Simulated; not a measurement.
**Single-point calculation, with input and output: W16BS31 (part 1 of 2)**

W16BS31 (defect cell, 48 atoms in the cell), computed with DFT PBE, scalar-relativistic, plane waves, PAW, spin-polarised.

The structure derives from a Materials Project entry. Figures and captions count atoms from 1; the log counts them from 0 in places.

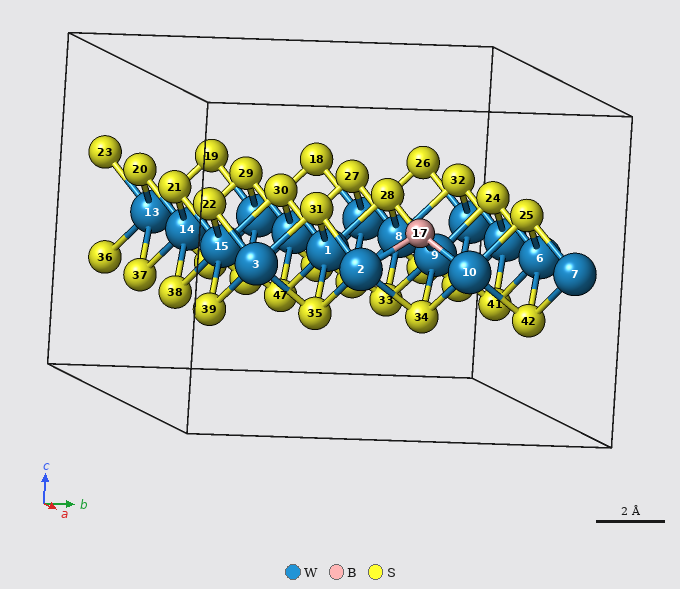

Figure 1. The input geometry (ball-and-stick view of the cell of the calculation, with the vacuum cut short, seen slightly off an axis; atoms are numbered from 1 in the order of the input). An atom can appear more than once, as a periodic image.

### Input
```yaml
crystal:
  lattice:
    - [6.367032, 11.028024, 0.0]
    - [12.734065, 0.0, 0.0]
    - [1.591758, 2.757006, -16.950578]
  atoms:
    - { symbol: W, position: [0.6657063322, 0.4166097347, 0.0011947036], spin: 0.08 }
    - { symbol: W, position: [0.9239898294, 0.410462228, -0.0014109093], spin: 0.06 }
    - { symbol: W, position: [0.9162405185, 0.1663247425, 0.0014958121] }
    - { symbol: W, position: [0.1660559998, 0.9164304183, 0.0016258812] }
    - { symbol: W, position: [0.4162705028, 0.9172693397, 0.0007318754] }
    - { symbol: W, position: [0.6651927226, 0.9170913779, 0.0006266878], spin: 0.02 }
    - { symbol: W, position: [0.9156308833, 0.9169451489, 0.0016520174], spin: 0.01 }
    - { symbol: W, position: [0.4161150837, 0.6665011703, 0.0011245909] }
    - { symbol: W, position: [0.6603798539, 0.6724560629, -0.0020733115], spin: 0.02 }
    - { symbol: W, position: [0.9205436428, 0.6673843477, -0.0006622132], spin: 0.16 }
    - { symbol: W, position: [0.1670572903, 0.4156243041, 0.0003448905] }
    - { symbol: W, position: [0.4165294295, 0.416844823, 0.0016545535], spin: 0.01 }
    - { symbol: W, position: [0.1673538754, 0.1662545796, 0.000884457] }
    - { symbol: W, position: [0.416682672, 0.166516721, 0.0013405531], spin: 0.01 }
    - { symbol: W, position: [0.6667869722, 0.1664750155, 0.0018648808] }
    - { symbol: W, position: [0.1669044255, 0.6658454688, 0.0014232971], spin: 0.01 }
    - { symbol: B, position: [0.8136047309, 0.5812070518, 0.0547730402], spin: 0.08 }
    - { symbol: S, position: [0.0589634583, 0.5817528306, 0.0933799544], spin: 0.01 }
    - { symbol: S, position: [0.0601039718, 0.3341864547, 0.0938308074], spin: 0.01 }
    - { symbol: S, position: [0.3102692016, 0.0831993214, 0.093833063] }
    - { symbol: S, position: [0.5600388077, 0.0830014199, 0.0939953152] }
    - { symbol: S, position: [0.8099105324, 0.0832214937, 0.0947462643] }
    - { symbol: S, position: [0.0602181985, 0.0833768028, 0.0939651323] }
    - { symbol: S, position: [0.5607678165, 0.8327160006, 0.0935645941] }
    - { symbol: S, position: [0.8092522171, 0.8309875725, 0.093034915], spin: 0.01 }
    - { symbol: S, position: [0.0596134006, 0.8327828026, 0.0941987054] }
    - { symbol: S, position: [0.3100270862, 0.5833178195, 0.0943531448] }
    - { symbol: S, position: [0.5616203101, 0.5841994033, 0.0929847197] }
    - { symbol: S, position: [0.3098934323, 0.3332781837, 0.0937261802] }
    - { symbol: S, position: [0.559917788, 0.3333064595, 0.0943737464] }
    - { symbol: S, position: [0.8108394213, 0.3354291194, 0.0929205977] }
    - { symbol: S, position: [0.3100529622, 0.8334537769, 0.0937698607] }
    - { symbol: S, position: [0.6046831079, 0.5818589724, 0.9072207945], spin: 0.01 }
    - { symbol: S, position: [0.8567479181, 0.5831949035, 0.9085597125] }
    - { symbol: S, position: [0.8557379679, 0.3317682256, 0.9079843609] }
    - { symbol: S, position: [0.1061287504, 0.0829249279, 0.9089815307] }
    - { symbol: S, position: [0.3565269947, 0.0834364702, 0.9085205299] }
    - { symbol: S, position: [0.6063521978, 0.0843781078, 0.9086540298] }
    - { symbol: S, position: [0.8563565732, 0.0830477099, 0.9091319585] }
    - { symbol: S, position: [0.3554835435, 0.8335235717, 0.908796753] }
    - { symbol: S, position: [0.6040563648, 0.8386051368, 0.905786678], spin: 0.01 }
    - { symbol: S, position: [0.8560514028, 0.8350709621, 0.9078240199] }
    - { symbol: S, position: [0.1093562938, 0.5824682619, 0.9070516122], spin: 0.01 }
    - { symbol: S, position: [0.3561088133, 0.5832865752, 0.9089114041] }
    - { symbol: S, position: [0.1120188738, 0.3302756549, 0.9057854279], spin: 0.02 }
    - { symbol: S, position: [0.3578182371, 0.3328485411, 0.9085270602] }
    - { symbol: S, position: [0.6061733656, 0.3326460326, 0.9089576815] }
    - { symbol: S, position: [0.1056465227, 0.8330261718, 0.9092209633] }
magnetization:
  spin_polarized: true
basis:
  ecutwfc: 420
  fft_grid_basis: typed
kpoints:
  mp_grid: { grid: [1, 1, 1] }
hamiltonian:
  xc: pbe
  pseudopotentials: { kind: paw }
scf:
  occupations: { method: gaussian, width: 0.05 }
  n_extra_bands: 18
output:
  forces: true
  stress: false
  eigenvalues: true
  bader: false
  write_density: false
  volumetric_format: npy
  populations: true
  band_densities:
    - { e_range: [-0.73, -0.12] }
    - { e_range: [0.12, 0.73] }
    - { e_range: [0.1, 0.16] }
    - { e_range: [-0.33, -0.1] }
    - { e_range: [-1.38, -0.65] }
    - { e_range: [1.63, 1.74] }
  dos:
    e_range: [-30, 8]
    de: 0.02
    method: { smearing: { sigma: 0.03, scheme: gaussian } }
    projected: { site_lists: { B: [B], S: [S], W: [W] } }
checkpoint:
  read: start.run
  write: ck
  compress: false
  write_wavefunctions: false
  write_every: 100000
```

Run as:
```bash
dft run input.yaml --threads 4 --pin off --max-ram 10240MiB --backend cpu --events-out ev --progress --plain --runs-dir out
```

### What the program printed
```
Warning: the band count 225 (scf.n_extra_bands) hosts the net moment |M| = 0.5400 μB (N_el = 413) but caps the reachable moment at 2·n_bands − N_el = 37.0000 μB, below the 255 bands that the automatic rule leaves for it — a moment growing past the seed, or the majority channel's smearing tail, pins there with fewer empty majority states than that count leaves; raise or omit scf.n_extra_bands unless the cap is intended
Warning: checkpoint.read: spin seed differs: saved 071f5d974917…, current 53d3ab95e1c5…; the loaded state replaces the seed-built initial guess (but the starting_ns of a DFT+U solve that opens without the state's occupation matrices), so the run may converge into the producing seed's basin, or, where the symmetry group that follows from this deck's starting moments and starting_ns does not hold the saved magnetisation, lose that magnetisation at its first build. Where atoms have moved since the state was saved, this difference can also decide whether moments are moved with them. A self-consistent run of this deck without the state starts from its starting moments and, under a DFT+U term, its starting_ns
scf.n_extra_bands = 18 over 207 filled bands (N_el = 413.0): the run solves 225 bands
Engine: dft, aarch64-unknown-linux-gnu
Pseudopotentials: kind: paw
Pseudopotential: W, paw, valence charge 14, recommended cutoff 420 eV (normal), W.paw
Pseudopotential: B, paw, valence charge 3, recommended cutoff 420 eV (normal), B.paw
Pseudopotential: S, paw, valence charge 6, recommended cutoff 420 eV (normal), S.paw
Functional definition: PBE
  parameter kappa = 0.804
  parameter beta = 0.06672455060314922
  exchange = pbe_x(kappa = kappa, mu = beta*pi^2/3)
  correlation = pbe_c(beta = beta)
Crystal: 48 atoms, lattice volume = 2380.396 Å³
Basis set: ecut = 420 eV, 46563 PW (Γ), exchange–correlation on 180×180×240 points (8 copies of the dense FFT grid, shifted against one another)
Bands: 225, of which v1, the nominal top of the filled ones, is band 207 counted from 1 (206 counted from 0)
Symmetry: 1 space group operations
Space group: P1 (ITA 1), of the structure as read, at distance tolerance 1.3e-4 Å
Magnetic group: BNS 1.1 (UNI 1), of the structure as read, at distance tolerance 1.3e-4 Å
k-points: 1
Non-local potential: W, projectors of the file, l = 0: 3, l = 1: 2, l = 2: 2, l = 3: 1
Non-local potential: B, projectors of the file, l = 0: 2, l = 1: 2, l = 2: 1
Non-local potential: S, projectors of the file, l = 0: 2, l = 1: 2, l = 2: 2
PAW form: soft (Blöchl's): semilocal exchange-correlation on the pseudo side does not see the compensation charge
PAW one-centre angular grid: W, 590 points (default); XC on 64 Gauss nodes
PAW one-centre angular grid: B, 110 points (default); XC on 64 Gauss nodes
PAW one-centre angular grid: S, 110 points (default); XC on 64 Gauss nodes
Initial density: read from a saved state, or passed on in memory by an earlier SCF of this step, an earlier step, the calling program or the single point that the run made first
Stability of the state it starts from, as read at its close in the collinear treatment: not read negative (Ritz values of 1 − χ₀K, real part plus size of imaginary part, from 1.0 to 1.1, by its mixing steps under no symmetry); its run was given moments
Starting moments: Σ|m| = 0.54 μB on 17 of 48 sites; this step starts from the density that it was given
Initial wavefunctions: pseudopotential atomic-orbital guess
Functional: x = pbe(κ = 0.804, μ = 0.2195149727645171), c = pbe(β = 0.06672455060314922)
iter 1 solved again at ethr=4.03e-7 eV; its pass at ethr=3.10e-3 eV (dr2=1.67e-3 eV) is discarded
SCF iter   1: F=—  HF=-194313.602094 eV  |F-HF|=—  |Δ(HF+E_count)|=         —  Δρ=7.90e-7 (↑7.90e-7 ↓7.81e-7)  dr2=1.65e-7  dr2_m=1.79e-10  M=1.000 μB ∫|m|=1.183 μB  β_m=0.30  ethr=4.03e-7  ⟨swp⟩=6.0  Hψ=3750  notcnv=0
eigensolver tolerance schedule: the retry pair's looser diagonalisation over-reported the residual by 10074.86 of it (diagonalisation noise at an unbounded share of the residual, at the tolerance the schedule requests for it); recorded, not acted on — ethr = c·dr2/N_el stays at c = 1.0e-1
preconditioner: auto → Resta (q_TF=auto, 2.038 Å⁻¹)  ε∞=3.8  [insulator: Δε(μ)=0.262 eV  Ē_g=7.677 eV  σ=0.050 eV  W_gap=1.00  n_scr=330 (ndim 8)  ℏωp=12.8 eV  f_vac=0.611  D(μ)=0.02/eV (n_scr^D=0)  ε∞_Penn≈3.8  vacuum switching on, ρ_ref=4.3e-3 e/Å³]
spin=Collinear: Resta preconditioning applied to the charge; magnetization (m = ρ↑ − ρ↓) channel mixes plain (no charge-response kernel on spin).
SCF iter   2: F=—  HF=-194313.600559 eV  |F-HF|=—  |Δ(HF+E_count)|=   1.53e-3  Δρ=4.75e-7 (↑4.75e-7 ↓4.68e-7)  dr2=6.10e-8  dr2_m=7.57e-11  M=1.000 μB ∫|m|=1.183 μB  β_m=0.25  ethr=2.42e-11  ⟨swp⟩=9.0  Hψ=3020  notcnv=0
SCF iter   3: F=-194313.600559 eV  HF=-194313.600559 eV  |F-HF|=9.72e-9  |Δ(HF+E_count)|=   6.84e-9  Δρ=2.70e-7 (↑2.70e-7 ↓2.62e-7)  dr2=1.48e-8  dr2_m=6.33e-11  M=1.000 μB ∫|m|=1.183 μB  ethr=1.48e-11  ⟨swp⟩=2.0  Hψ=1156  notcnv=0
SCF 1 converged in 3 iterations: F = -194313.600559 eV  dr2 = 1.48e-8
  greatest PAW one-centre occupation: 1.000 electrons in one spin orbital (limit 2), on the W atom at site 9 (counted from 0), in its partial waves of l = 0
NSCF: frozen V_eff on 1 k-points
SCF converged after 3 iterations
Magnetization: 0.9998 μB (206.9999 up, 206.0001 down)
Absolute magnetization: 1.1880 μB (∫|ρ↑−ρ↓|, with the PAW one-centre terms)
Spin contamination: 0.0034 ħ² per cell (⟨S²⟩ above its minimum at these occupations)
Per-site moments (μB) at R_I (Å): [(0.07609846023442289, 0.9949965057892107), (0.061008385863698784, 0.8723258239180969), (-0.0008911051149012228, 0.9945133491811833), (0.004792618343780109, 0.9962266428715651), (0.0008907210082606728, 0.993528494378105), (0.020392835726732943, 0.9947940785320775), (0.005432572880244721, 0.994712166523004), (-0.0017402887566602258, 0.9939062545441809), (0.020952566640491943, 0.8600617678450547), (0.1592589165501133, 0.9030685485912437), (0.002756856838097344, 0.9954072589454777), (0.006974475353202942, 0.9964223688561565), (0.004105393649703935, 0.993926785334416), (0.014086686465166484, 0.9963281283479469), (0.001757708851151105, 0.9966558581406942), (0.0083866602562906, 0.9945820609394633), (0.08335470574685146, 0.8600617678450547), (0.009776326976407325, 0.9877259199013021), (0.0076112492563634995, 0.9864673790010846), (0.003048949773612963, 0.9963281283479469), (-0.0009412249360224471, 0.9967036248006039), (0.0004067231276516141, 0.9971842412915344), (0.00312095953438399, 0.9968132637375573), (0.004530500177136133, 0.9895469223478336), (0.007970894161958186, 0.9920278555712048), (0.0025814588705865876, 0.9978672477694112), (0.0015078200107147008, 0.996798416818278), (0.001024289593731768, 0.9966575191111031), (-0.000937502767148789, 0.9963768696955999), (-0.0016657681326450217, 0.9966592673661231), (0.0019858936529584367, 0.9980376783626838), (0.0032032278095046507, 0.9962266428715651), (0.005114657466040951, 0.9970482982749512), (-0.002151874366442713, 1.0028789751346476), (0.003141661766771506, 0.9969817382111145), (0.002456905666937352, 0.9966264546952566), (0.0010397990573016553, 0.993528494378105), (-0.000718971223832157, 0.9963751380447089), (-0.00035672073028364095, 0.9945133491811833), (0.0021528424197150013, 0.9965199425830522), (0.012062630010408743, 0.9933330263228835), (0.004497270273091111, 0.9958271987629402), (0.010694876182518017, 0.9924519444376583), (0.00021175767557111158, 0.9939062545441809), (0.016443249596172237, 0.991675130691336), (-0.0009428090702032963, 0.996850014178213), (-0.0001438707231120421, 0.9949965057892107), (0.002410920651555009, 0.9969946614437277)]
Free energy (F): -194313.600559 eV
Harris-Foulkes:  -194313.600559 eV  (|F-HF|=9.72e-9)
Internal energy: -194313.600529 eV  (E = F + TS)
E sigma→0 (E₀):  -194313.600544 eV
Entropy (-TS):   -0.000030 eV (-0.001 meV/atom)
Fermi energy:    0.402145 eV
--- Per-component energies (eV) ---
  E_band       = -7431.386441
  E_kinetic    = 10581.901401
  E_local      = -196162.614258  (includes V_loc(G=0)·N_el)
  E_nonlocal   = 902.531558
  E_hartree    = 92992.317378
  E_xc         = -7320.634548
  E_vxc        = -6578.937043  (∫ρ·V_xc dr)
  E_paw        = -155687.945717  (= ΣΔE_a)
  E_vpaw       = -2158.862415  (= ΣTr[D̂ρ^β])
  E_aug_tail   = -0.000966  (compensation charges beyond the density's cutoff)
  E_ewald      = 60380.844622
  E_smearing   = -0.000030  (= −TS)
  E_closure    = 0.000000  (closes the sum)
  Σ components = -194313.600559   (vs F -194313.600559, Δ=0.00e0)
```

The run behind this (48 atoms in its input, 3 SCF iterations) took 97 s of wall time on 4 threads of Arm Neoverse V1, with a peak memory of 4.8 GiB. The machine was shared, and the program was a development build.
